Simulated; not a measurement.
# Single-point calculation of ZrTaC$_{2}$

- system: ZrTaC$_{2}$ (R-3m, 4 atoms in the cell)
- method: DFT r2SCAN, scalar-relativistic, plane waves, PAW, no spin polarisation

The structure derives from a Materials Project entry. It belongs to a series of runs on one base structure; here: states of the whole zone by energy, transport at constant relaxation time. Figures and captions count atoms from 1; the log counts them from 0 in places.

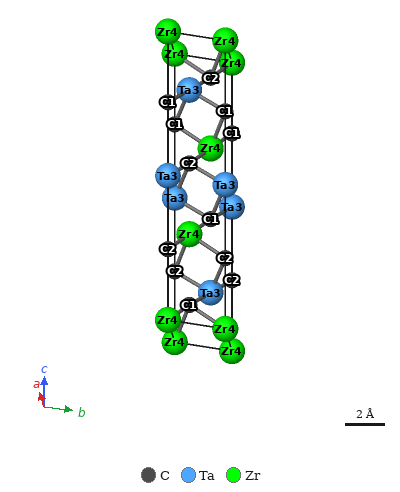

The structure (ball-and-stick view of the cell 3 times as large as that of the calculation, set on its symmetry axes, seen at an oblique angle; atoms are numbered from 1 in the order of the input). Near neighbours in the crystal (not all of them lie inside the picture): C has 3 Ta at 2.25 Å and 3 Zr at 2.33 Å; Ta has 6 C at 2.25 Å; Zr has 6 C at 2.33 Å.

Input:
```yaml
crystal:
  lattice:
    - [1.6162760127, 0.933157391, 5.3064723295]
    - [-1.6162760127, 0.933157391, 5.3064723295]
    - [0.0, -1.866314782, 5.3064723295]
  atoms:
    - { symbol: C, position: [0.75472323, 0.75472323, 0.75472323] }
    - { symbol: C, position: [0.24527677, 0.24527677, 0.24527677] }
    - { symbol: Ta, position: [0.5, 0.5, 0.5] }
    - { symbol: Zr, position: [0.0, 0.0, 0.0] }
basis:
  ecutwfc: 500
  ecutrho_ratio: 4
kpoints:
  mp_grid: { grid: [12, 12, 12] }
hamiltonian:
  xc: r2scan
scf:
  occupations: { method: gaussian, width: 0.05 }
output:
  forces: true
  stress: true
  eigenvalues: true
  states_by_energy: { minimum_broadening: 0.05 }
```

Run on 4 threads of Arm Neoverse V1, 24 GiB of memory available, shared host.

Launch command:
```bash
dft run input.yaml --threads 4 --pin off --max-ram 9216MiB --backend cpu --events-out ev --progress --plain --runs-dir out
```

Log:
```
basis.fft_grid_basis auto: the FFT boxes are laid along the combinations [[1, 0, -1], [0, 1, -1], [0, 0, 1]] of the cell's own vectors, 3.233, 3.233 and 5.625 Å long. The dense box has 24×24×45 points. Along the cell's own vectors, as sized, it would have 45×45×45, 3.52 times as many. Of the 12 symmetry operations that the crystal satisfies within crystal.symmetry.tolerance (time reversal apart; of a slab, those that keep its plane) the dense box along the cell's own vectors carries 12, and the one as laid loses 8 of those. basis.fft_grid_basis: typed keeps the cell's own vectors: state it where this run's energies or levels are differenced outside the engine with another run's, or held beside a run that keeps those vectors.
Engine: dft, aarch64-unknown-linux-gnu
Pseudopotentials: kind: paw
Pseudopotential: C, paw, valence charge 4, recommended cutoff 500 eV (meta_gga), C.paw
Pseudopotential: Ta, paw, valence charge 13, recommended cutoff 500 eV (meta_gga), Ta.paw
Pseudopotential: Zr, paw, valence charge 12, recommended cutoff 500 eV (meta_gga), Zr.paw
Functional definition: r2SCAN
  parameter k0 = 0.174
  parameter k1 = 0.065
  parameter a1 = 4.9479
  exchange = r2scan_x(k0 = k0, k1 = k1, a1 = a1)
  correlation = r2scan_c
Crystal: 4 atoms, lattice volume = 48.021 Å³
Basis set: ecut = 500 eV, 1219 PW (Γ), FFT grids on a1−a3, a2−a3, a3, exchange–correlation on 96×96×180 points (64 copies of the dense FFT grid, shifted against one another)
Bands: 21, of which v1, the nominal top of the filled ones, is band 17 counted from 1 (16 counted from 0)
Symmetry: 12 space group operations
Space group: R-3m (ITA 166), of the structure as read, at distance tolerance 3.6e-5 Å
k-points: 189 of 1728
Non-local potential: C, projectors of the file, l = 0: 2, l = 1: 2, l = 2: 1
Non-local potential: Ta, projectors of the file, l = 0: 3, l = 1: 2, l = 2: 2, l = 3: 1
Non-local potential: Zr, projectors of the file, l = 0: 3, l = 1: 2, l = 2: 2, l = 3: 2
PAW form: soft (Blöchl's): semilocal exchange-correlation on the pseudo side does not see the compensation charge
PAW frozen core: C, regenerated for the run's functional (the file was generated under x = pbe(κ = 0.804, μ = 0.2195149727645171), c = pbe(β = 0.06672455060314922))
PAW frozen core: Ta, regenerated for the run's functional (the file was generated under x = pbe(κ = 0.804, μ = 0.2195149727645171), c = pbe(β = 0.06672455060314922))
PAW frozen core: Zr, regenerated for the run's functional (the file was generated under x = pbe(κ = 0.804, μ = 0.2195149727645171), c = pbe(β = 0.06672455060314922))
PAW one-centre angular grid: C, 302 points (default); XC on 239 of its mesh's 2573 points in the sphere
PAW one-centre angular grid: Ta, 590 points (default); XC on 160 Gauss nodes
PAW one-centre angular grid: Zr, 590 points (default); XC on 160 Gauss nodes
Initial density: superposition of atomic densities (neutral atoms: chi_scale 0, normalization atom), corrected by the library's trained network
Initial wavefunctions: pseudopotential atomic-orbital guess
Functional: x = r2scan, c = r2scan; τ floored in thin density (d = 2e-4 eV/Å³)
SCF iter   1: F=—  HF=-14646.186242 eV  |F-HF|=—  |Δ(HF+E_count)|=         —  Δρ=9.09e-3  dr2=4.31e-2  dr2_τ=2.76e-1  ethr=1.77e-3  ⟨swp⟩=5.9  Hψ=18886  notcnv=0
preconditioner: auto → Kerker (q_TF=auto, 2.563 Å⁻¹)  [metal: Δε(μ)=0.028 eV  Ē_g=8.451 eV  σ=0.050 eV  W_gap=0.31  n_scr=16 (ndim 8)  ℏωp=22.1 eV  f_vac=0.000  D(μ)=1.20/eV (n_scr^D=2)]
SCF iter   2: F=—  HF=-14646.279155 eV  |F-HF|=—  |Δ(HF+E_count)|=   9.29e-2  Δρ=6.29e-3  dr2=1.87e-2  dr2_τ=5.69e-4  ethr=1.31e-4  ⟨swp⟩=2.0  Hψ=8353  notcnv=0  defer=71
SCF iter   3: F=—  HF=-14646.280798 eV  |F-HF|=—  |Δ(HF+E_count)|=   1.64e-3  Δρ=2.68e-3  dr2=4.75e-3  dr2_τ=3.17e-4  ethr=5.66e-5  ⟨swp⟩=2.0  Hψ=6406  notcnv=0  defer=71
SCF iter   4: F=—  HF=-14646.279874 eV  |F-HF|=—  |Δ(HF+E_count)|=   9.24e-4  Δρ=7.43e-4  dr2=3.66e-4  dr2_τ=8.10e-5  ethr=1.44e-5  ⟨swp⟩=2.0  Hψ=5512  notcnv=0  defer=71
SCF iter   5: F=—  HF=-14646.279933 eV  |F-HF|=—  |Δ(HF+E_count)|=   5.91e-5  Δρ=6.13e-4  dr2=2.39e-4  dr2_τ=4.87e-6  ethr=1.11e-6  ⟨swp⟩=1.3  Hψ=4314  notcnv=0  defer=71
SCF iter   6: F=—  HF=-14646.279960 eV  |F-HF|=—  |Δ(HF+E_count)|=   2.72e-5  Δρ=1.93e-4  dr2=2.39e-5  dr2_τ=2.57e-7  ethr=7.25e-7  ⟨swp⟩=2.0  Hψ=5485  notcnv=0  defer=71
SCF iter   7: F=—  HF=-14646.279966 eV  |F-HF|=—  |Δ(HF+E_count)|=   6.29e-6  Δρ=1.54e-5  dr2=1.50e-7  dr2_τ=8.72e-9  ethr=7.25e-8  ⟨swp⟩=2.0  Hψ=5564  notcnv=0  defer=71
SCF iter   8: F=-14646.279967 eV  HF=-14646.279967 eV  |F-HF|=2.61e-9  |Δ(HF+E_count)|=   2.21e-7  Δρ=3.07e-6  dr2=3.30e-9  dr2_τ=4.33e-10  ethr=3.03e-10  ⟨swp⟩=7.6  Hψ=18401  notcnv=0
SCF 1 converged in 8 iterations: F = -14646.279967 eV  dr2 = 3.30e-9
  greatest PAW one-centre occupation: 0.998 electrons in one spin orbital (limit 2), on the Ta atom at site 2 (counted from 0), in its partial waves of l = 0
```

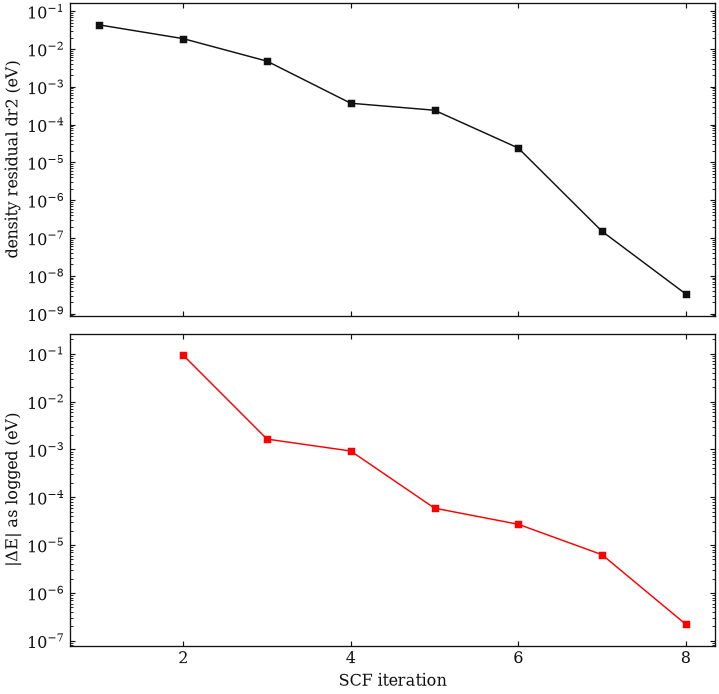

Convergence of the self-consistent field: density residual dr2 and size of the energy change against the SCF iteration. The residual falls at every step.

```
NSCF: frozen V_eff on 8 k-points
SCF converged after 8 iterations
Free energy (F): -14646.279967 eV
Harris-Foulkes:  -14646.279967 eV  (|F-HF|=2.61e-9)
Internal energy: -14646.278246 eV  (E = F + TS)
E sigma→0 (E₀):  -14646.279106 eV
Entropy (-TS):   -0.001721 eV (-0.430 meV/atom)
Fermi energy:    17.553497 eV
--- Per-component energies (eV) ---
  E_band       = -145.626309
  E_kinetic    = 879.709812
  E_local      = -1166.674169  (includes V_loc(G=0)·N_el)
  E_nonlocal   = 143.623323
  E_hartree    = 373.916047
  E_xc         = -458.170371
  E_vxc        = -567.425318  (∫ρ·V_xc dr)
  E_paw        = -11594.037035  (= ΣΔE_a)
  E_vpaw       = -212.700059  (= ΣTr[D̂ρ^β])
  E_aug_tail   = 0.000101  (compensation charges beyond the density's cutoff)
  E_vtau       = 30.008416  (kinetic-family band-sum trace: ∫τ·v_τ [+ j·A + Jᵃ·Aᵃ] dr)
  E_ewald      = -2823.675386
  E_core_change = -0.970569  (= ΣΔE_core)
  E_smearing   = -0.001721  (= −TS)
  E_closure    = 0.000000  (closes the sum)
  Σ components = -14646.279967   (vs F -14646.279967, Δ=0.00e0)
--- Forces (eV/Å), atoms counted from 1 ---
  atom   1  C     -0.00000000    -0.00000000     0.02902928
  atom   2  C      0.00000000     0.00000000    -0.02902928
  atom   3  Ta     0.00000000     0.00000000     0.00000000
  atom   4  Zr    -0.00000000    -0.00000000     0.00000000
  max |Σ_I F_I| component: 3.47e-18 eV/Å
--- Stress (GPa, compression-positive) ---
       -0.587718       0.000000       0.000000
        0.000000      -0.587718       0.000000
        0.000000       0.000000      -0.262663
  P = ⅓ Tr σ = -0.4794 GPa (-4.794 kbar)
--- Band table (eV; the first three rows and the last of 189) ---
  k-point 0: bands = ["-52.9507", "-32.9761", "-18.8619", "-18.6337", "-18.6337", "-10.5236", "-9.9959", "-9.9959", "3.4338", "7.3299", "10.2423", "12.8337", "12.8337", "17.3142", "17.3142", "17.3276", "17.5389", "17.5541", "17.5541", "19.2046", "19.2046"]
  k-point 1: bands = ["-52.9491", "-32.9695", "-18.8560", "-18.6636", "-18.6404", "-10.5133", "-10.0565", "-10.0086", "3.6000", "7.1724", "10.4449", "12.9252", "12.9421", "16.1706", "16.5766", "16.5946", "17.3122", "18.1836", "18.3717", "19.5910", "20.3376"]
  k-point 2: bands = ["-52.9449", "-32.9515", "-18.8397", "-18.7446", "-18.6589", "-10.4848", "-10.2189", "-10.0431", "4.0637", "6.8233", "10.9524", "13.1423", "13.1701", "14.5326", "15.6712", "15.8428", "17.2694", "18.8396", "19.2811", "20.3031", "20.4601"]
  k-point 188: bands = ["-52.9507", "-32.9767", "-18.8501", "-18.6336", "-18.6336", "-10.5693", "-9.9965", "-9.9965", "4.4502", "5.5576", "12.8307", "13.6295", "13.6295", "13.6706", "14.9237", "14.9237", "18.4039", "18.4039", "19.3122", "19.4868", "19.6018"]
```

Key numbers:

| quantity | value |
| --- | --- |
| outcome | converged |
| space group (tolerance 0.01 Å) | R-3m (166) |
| electrons treated | 33 |
| free energy | −14646.2800 eV |
| Fermi energy | 17.553 eV |
| gap on the k-point mesh | none (metallic) |
| pressure | −0.48 GPa |
| largest force (length of the vector) | 0.029 eV/Å |
| wall time | 3.9 min (CPU time 14 min) |
| peak memory | 1.5 GiB |

Spin–orbit coupling is left out, which matters for Ta.
